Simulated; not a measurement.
# MgO (Fm-3m): Li_Mg, q = 0, part 2 of 2

Aim: the structure, spin and electronic states of Li_Mg in MgO (Fm-3m) with charge 0. The model is a cell of 54 host atoms with 1 Mg taken out and 1 Li put in.

Plane-wave PAW DFT, r2SCAN; relaxation and single points of a defect supercell.

So far: The structure; Geometry, r2SCAN.

## Step 3: Single point on the relaxed structure

Level of this step: plane-wave PAW DFT, r2SCAN; single point of a neutral defect supercell on the structure relaxed with r2SCAN; PAW set soft_1.

Defect states can disperse in a cell of this size, so the energy is taken again at a 2×2×2 shifted mesh, on the relaxed structure. This run also reports how far each state near the gap is spread, and the spin density at the nuclei.

The sampling is now a 2×2×2 shifted mesh.

Input file q0_M1.point/input.yaml:

```yaml
crystal:
  checkpoint: "../q0_M1.relax.run"
  host: checkpoint
basis:
  ecutwfc: 500
  xc_grid: 2
hamiltonian:
  xc: r2scan
  pseudopotentials: { kind: paw, paw: { folder: soft_1 } }
kpoints:
  mp_grid: { grid: [2, 2, 2], shift: [0.5, 0.5, 0.5] }
magnetization:
  spin_polarized: true
  initial_magnetization: 1
  spin_locking: { lock_magnetization: hard }
scf:
  occupations: { method: fermi_dirac, width: 0.01 }
  max_iter: 100
output:
  forces: true
  eigenvalues: true
  charged_corrections:
    epsilon: 3.24
    static_epsilon: 10.37
    defect_position: [0.666667, 0.666667, 0.333333]
  eigenstates: { localisation: true }
  populations: true
  efg: {}
  band_densities: [{ bands: [v1, v1] }, { bands: [c1, c1] }]
  write_density: true
  write_potential: true
  volumetric_format: npy
checkpoint:
  read: "../q0_M1.relax.run"
  write: "../q0_M1.point.run"
  compress: false
  write_wavefunctions: false
  write_every: 100000
```

Run with:

```bash
$ dft run input.yaml --threads 4 --pin off --max-ram 7536MiB --backend cpu --events-out ev --progress --plain --runs-dir out
```

Numbers of over 12 decimals in the logs are rounded to 6 here.

The program printed:

```text
[...]
crystal.checkpoint: the structure is that of <dir>, a `relax` run, at its step 5: its result, under r2scan at a charge of 0 e; 54 atoms read, 0 with a starting moment; crystal.structure_sha256 for this input is
[...]
Crystal: 54 atoms, lattice volume = 502.776 Å³
Basis set: ecut = 500 eV, 12675 PW (Γ), exchange–correlation on 144×144×144 points (8 copies of the dense FFT grid, shifted against one another)
Bands: 267, of which v1, the nominal top of the filled ones, is band 213 counted from 1 (212 counted from 0)
Symmetry: 1 space group operations
[...]
k-points: 4 of 8 (time reversal used)
[...]
Stability of the state it starts from, as read at its close in the collinear treatment: not read, because the mixer in use, unlike msr1, does not test its closes by its own steps (another_mixer); its run was given moments
Starting moments: Σ|m| = 1 μB on 54 of 54 sites; this step starts from the density that it was given
[...]
SCF iter  13: F=-65729.590899 eV  HF=-65729.590899 eV  |F-HF|=6.05e-9  |Δ(HF+E_count)|=   1.11e-8  Δρ=9.88e-7 (↑8.69e-7 ↓9.88e-7)  dr2=9.30e-9  dr2_τ=2.60e-10  dr2_m=2.69e-10  M=1.000 μB ∫|m|=1.147 μB  ethr=4.11e-12  ⟨swp⟩=6.0  Hψ=9369  notcnv=0
SCF 1 converged in 13 iterations: F = -65729.590899 eV  dr2 = 9.30e-9
[...]
this state was not tested for a lower state beside it, because the mixer in use, unlike msr1, does not test its closes by its own steps (another_mixer; see scf.mixing.algorithm and scf.lower_state_search)
SCF converged after 13 iterations
Magnetization: 1.0000 μB (213.0000 up, 212.0000 down)
Absolute magnetization: 1.1464 μB (∫|ρ↑−ρ↓|, with the PAW one-centre terms)
[...]
Per-site moments (μB) at R_I (Å): [(-0.000119694, 0.847175), (0.037249, 0.866705), (-0.000374837, 0.866469), [... 51 left out ...]
Free energy (F): -65729.590899 eV
[...]
Internal energy: -65729.586024 eV  (E = F + TS)
E sigma→0 (E₀):  -65729.588461 eV
Entropy (-TS):   -0.004875 eV (-0.090 meV/atom)
Fermi energy:    7.355484 (↑ 10.503317, ↓ 7.352472) eV
[...]
--- Forces (eV/Å), atoms counted from 1 ---
  atom   1  Mg    -0.03585066     0.03308482     0.04274998
  atom   2  O     -0.01615751     0.00035305    -0.00051231
  [... 6 atoms left out ...]
  atom   9  Mg    -0.02818784     0.00706920     0.01222055
  [... 3 atoms left out ...]
  atom  13  Mg    -0.03703267     0.00809813     0.02264376
  [... 1 atom left out ...]
  atom  15  Mg    -0.01828340     0.04056742     0.04281225
  [... 12 atoms left out ...]
  atom  28  O     -0.01493118     0.01747582     0.03682949
  [... 3 atoms left out ...]
  atom  32  O     -0.00102446     0.03453441     0.01806279
  [... 1 atom left out ...]
  atom  34  O     -0.04320619     0.00253251     0.01468103
  [... 9 atoms left out ...]
  atom  44  O      0.04289689    -0.00317467    -0.01443960
  [... 1 atom left out ...]
  atom  46  O      0.00087928    -0.03586184    -0.01973661
  [... 3 atoms left out ...]
  atom  50  O      0.01262387    -0.01980765    -0.04025397
  atom  51  Li    -0.00226880     0.00292389     0.00270936
  [... 3 atoms left out ...]
  max |Σ_I F_I| component: 5.05e-3 eV/Å
--- PAW observables at the nuclei: V_zz in 10²¹ V/m², potentials from the cell's mean, atoms counted from 1 ---
  [... 16 lines on atoms farther from the defect left out ...]
  atom   9  Mg V_zz =    -0.142432   η = 0.2639   by run symmetry: allowed
            electrostatic potential = -1105.357618 V   contact ρ = 7811.499835 e/Å³   contact ρ_s (e/Å³): all electrons -0.036565, valence -0.035313
  [... 6 lines on atoms farther from the defect left out ...]
  atom  13  Mg V_zz =    -0.142313   η = 0.1564   by run symmetry: allowed
[...]
atom  15  Mg V_zz =    -0.150552   η = 0.5498   by run symmetry: allowed
[...]
atom  28  O  V_zz =    -0.955862   η = 0.3921   by run symmetry: allowed
[...]
atom  32  O  V_zz =    -0.937872   η = 0.2515   by run symmetry: allowed
[...]
atom  34  O  V_zz =    -0.974127   η = 0.5085   by run symmetry: allowed
[...]
atom  44  O  V_zz =    -0.994905   η = 0.5731   by run symmetry: allowed
[...]
atom  46  O  V_zz =    -0.926493   η = 0.2263   by run symmetry: allowed
[...]
atom  50  O  V_zz =    -0.941489   η = 0.3559   by run symmetry: allowed
[...]
atom  51  Li V_zz =    -0.002808   η = 0.8121   by run symmetry: allowed
[...]
--- Band table (eV; the first three rows and the last of 8) ---
[...]
[... further k-points left out ...]
--- Löwdin populations: 54 sites ---
  site symbol       q [e]    m [muB]
     0     Mg      8.4368    -0.0022
     1      O      7.4011     0.0403
  [... 6 atoms left out ...]
     8     Mg      8.4303    -0.0021
  [... 3 atoms left out ...]
    12     Mg      8.4301    -0.0022
  [... 1 atom left out ...]
    14     Mg      8.4305    -0.0020
  [... 12 atoms left out ...]
    27      O      7.3736     0.0754
  [... 3 atoms left out ...]
    31      O      7.3749     0.0733
  [... 1 atom left out ...]
    33      O      7.3722     0.0777
  [... 9 atoms left out ...]
    43      O      7.3709     0.0799
  [... 1 atom left out ...]
    45      O      7.3751     0.0730
  [... 3 atoms left out ...]
    49      O      7.3741     0.0746
    50     Li      2.3167    -0.0039
  [... 3 atoms left out ...]
  spilling = 0.008527 (of n_electrons = 425.000000)
--- Band densities, each state counted as filled ---
  window                                       electrons  max residual (eV)  cut levels
  bands: [v1, v1]                    1.000000 + 1.000000             1.1e-4           0
  bands: [c1, c1]                    1.000000 + 1.000000             1.3e-4           0
```

Wall time 2.6 min (4 threads of Intel Xeon Platinum 8259CL at 2.50GHz (Skylake/Cascade Lake), shared host); peak memory 3.9 GiB.

Under r2SCAN at a 2×2×2 shifted mesh the largest force component on this structure is 0.07 eV/Å.

States next to the filling edge at the first k-point, on the run's own zero (eigenstates.tsv). The participation number counts the atoms that a state is spread over, of 54; bands count from 0.

```tsv
spin	band	energy (eV)	occupation	participation	largest share on	share
down	205	6.969	1.00	20.6	O32	0.08
down	206	7.057	1.00	25.0	O22	0.06
down	207	7.060	1.00	24.4	O14	0.07
down	208	7.066	1.00	25.0	O44	0.07
down	209	7.257	1.00	12.4	O46	0.15
down	210	7.268	1.00	11.9	O34	0.17
down	211	7.467	0.00	27.4	O32	0.06
down	212	7.473	0.00	26.6	O44	0.07
down	213	13.666	0.00	53.5	O6	0.02
down	214	15.569	0.00	53.1	O20	0.02
down	215	16.300	0.00	50.7	O20	0.03
up	207	6.963	1.00	22.2	O46	0.08
up	208	7.013	1.00	28.0	O28	0.06
up	209	7.100	1.00	17.9	O34	0.12
up	210	7.102	1.00	18.0	O46	0.11
up	211	7.353	1.00	29.4	O34	0.05
up	212	7.356	1.00	29.6	O46	0.05
up	213	13.645	0.00	53.5	O6	0.02
up	214	15.552	0.00	53.1	O20	0.02
up	215	16.274	0.00	50.8	O8	0.03
up	216	16.274	0.00	50.8	O30	0.03
up	217	16.309	0.00	48.5	O6	0.04
```

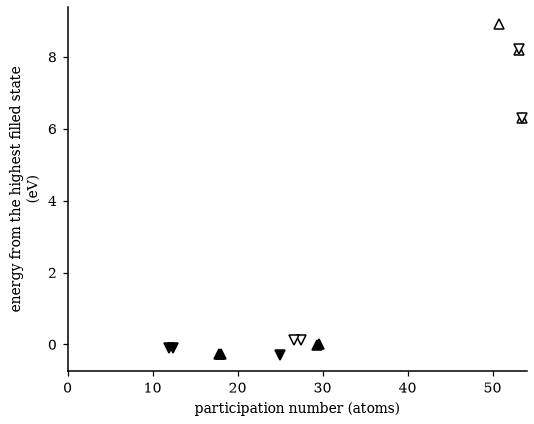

States next to the filling edge at the first k-point: energy against spread. Filled marks are occupied, open marks empty; triangles up and down are the spins.

Valence electrons by atom (Löwdin), nearest atoms first, with the excess over far atoms of the same element, which can also hold differences between inequivalent host sites (the log counts sites from 0):

```tsv
atom	distance from the centre (Å)	electrons	excess
Li51	0.00	2.317	-
O32	2.15	7.375	-0.031
O50	2.15	7.374	-0.031
O46	2.15	7.375	-0.030
O28	2.15	7.374	-0.032
O44	2.15	7.371	-0.035
O34	2.16	7.372	-0.033
Mg13	2.94	8.430	-0.005
```

The largest moments in the atoms' spheres: O44 0.07, O34 0.07, O28 0.07, O50 0.07, O32 0.07, O46 0.07 μB.

Contact couplings A = (2/3) μ0 ge μB gN μN ρs / (2S h), for each element's most abundant magnetic isotope:

```tsv
atom	isotope	distance from the centre (Å)	contact spin density (e/Å³)	A (MHz)
O44	17O	2.15	0.0666	-6.0
O34	17O	2.16	0.0646	-5.8
O28	17O	2.15	0.0620	-5.6
O50	17O	2.15	0.0613	-5.5
O32	17O	2.15	0.0600	-5.4
O46	17O	2.15	0.0597	-5.4
Li51	7Li	0.00	-0.0122	-3.1
O12	17O	4.70	0.0326	-2.9
O18	17O	4.70	0.0319	-2.9
O2	17O	4.70	0.0304	-2.7
```

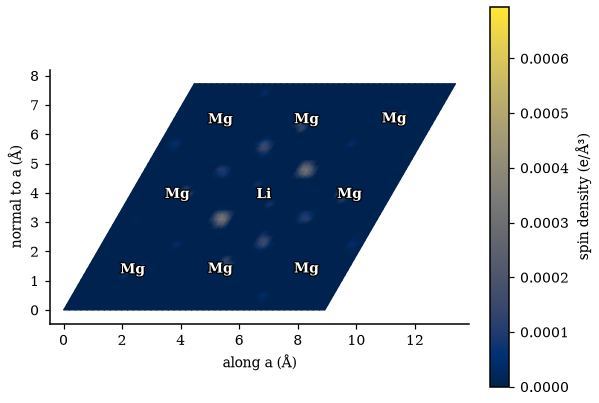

Spin density in the ac plane at fractional y = 0.667, through the centre, with atoms of Mg and Li within 0.45 Å of it.

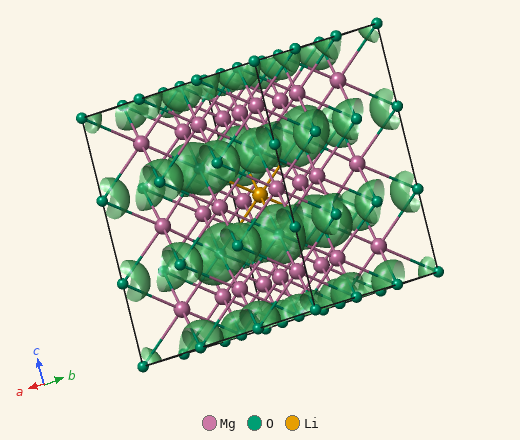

Surface of spin density = 0.0082 e/Å³, which holds about 70 % of the integral of its size. Bonds to atoms that aren't drawn are left out.

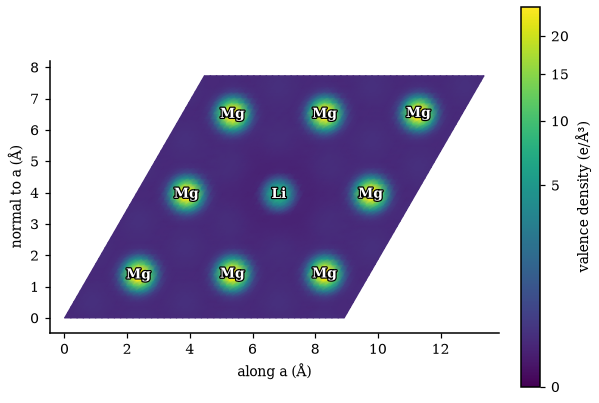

Valence density in the ac plane at fractional y = 0.667, through the centre, with atoms of Mg and Li within 0.45 Å of it. It is the smooth field of the valence electrons, not physical close to the nuclei. The colour scale is stretched toward low values.

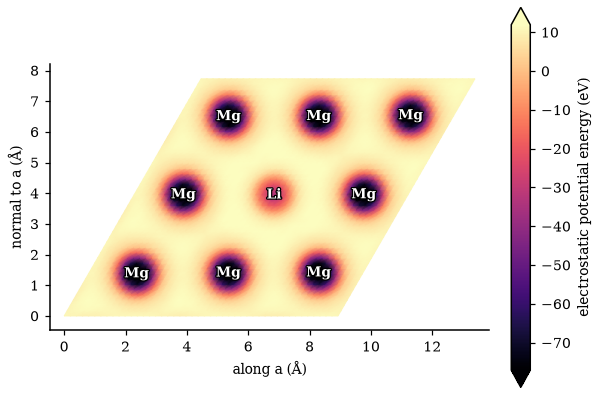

Electrostatic potential energy in the ac plane at fractional y = 0.667, through the centre, with atoms of Mg and Li within 0.45 Å of it. With pseudopotentials it is smooth inside the atoms' cores, unlike the true potential.

From the caveats of place-levels on the r2SCAN run of this state at a 2×2×2 shifted mesh, each cut to its opening words:

- charge 0 (1 μB): its alignment with the host at atomic sites is doubtful: the cell is too small to show whether the defect's potential has decayed: take a larger one
- charge 0 (1 μB): its moments are held at its close (magnetization.spin_locking), by a field of 0.002 eV a Bohr magneton, and its energy and levels are of the state that this [...]
- charge 0 (1 μB): flagged: stability check not made

## Step 4: Results

```json
{"charge": "0", "total moment": "1.00 μB, locked in the input", "energy gained in the first finished relaxation of this state as set up": "1.05 eV, from the randomly displaced start", "largest displacement from the ideal sites": "0.05 Å", "neighbours of Li51": "O 2.15, O 2.15, O 2.15, O 2.15, O 2.16, O 2.16 Å", "move of Li51 off its site": "0.00 Å", "states at the filling edge": "filled in part", "largest moment in an atom's sphere": "0.07 μB on O44; 5 others come within a tenth of that"}
```

What this shows: At charge 0 the cell relaxes by 1.05 eV from its start (a figure that depends in part on that start) in its first finished relaxation; after the last one (r2SCAN) atoms stand up to 0.05 Å from the ideal sites. place-levels (r2SCAN) holds charge 0 at 1 μB, and puts (+1/0) at 0.00 eV (with band filling) and (0/−1) at 0.20 eV above the valence top, with a gap of 5.68 eV. The energy fell by 1.045 eV from the randomly displaced start; against the sites as typed, O44 ends farthest off, by 0.05 Å. Under r2SCAN at a 2×2×2 shifted mesh, some levels at the filling edge are filled in part, under a smearing of 0.01 eV. Under r2SCAN the spin or a carrier reads as spread out; as far as it is, those hyperfine couplings shrink as the cell grows and aren't those of a centre alone. What this leaves open: the images are only 8.9 Å apart; r2SCAN makes the gap too small and tends to spread out bound carriers.

[Logs are printed without paths, hosts, clocks, repeated set-up lines and the standing remarks that a program may print on its own settings, such as how far it seeks lower states.]

[Hosts, paths, dates, database ids (printed as entryN), source tags and the programs' standing remarks are cut or masked in the printed files.]

[A defect's name tells the site on which it was built; relaxed atoms can leave that site.]

[For some hosts the program warned that the k-mesh of the response run may be too coarse for force constants and the static dielectric constant; such warnings are not shown here.]
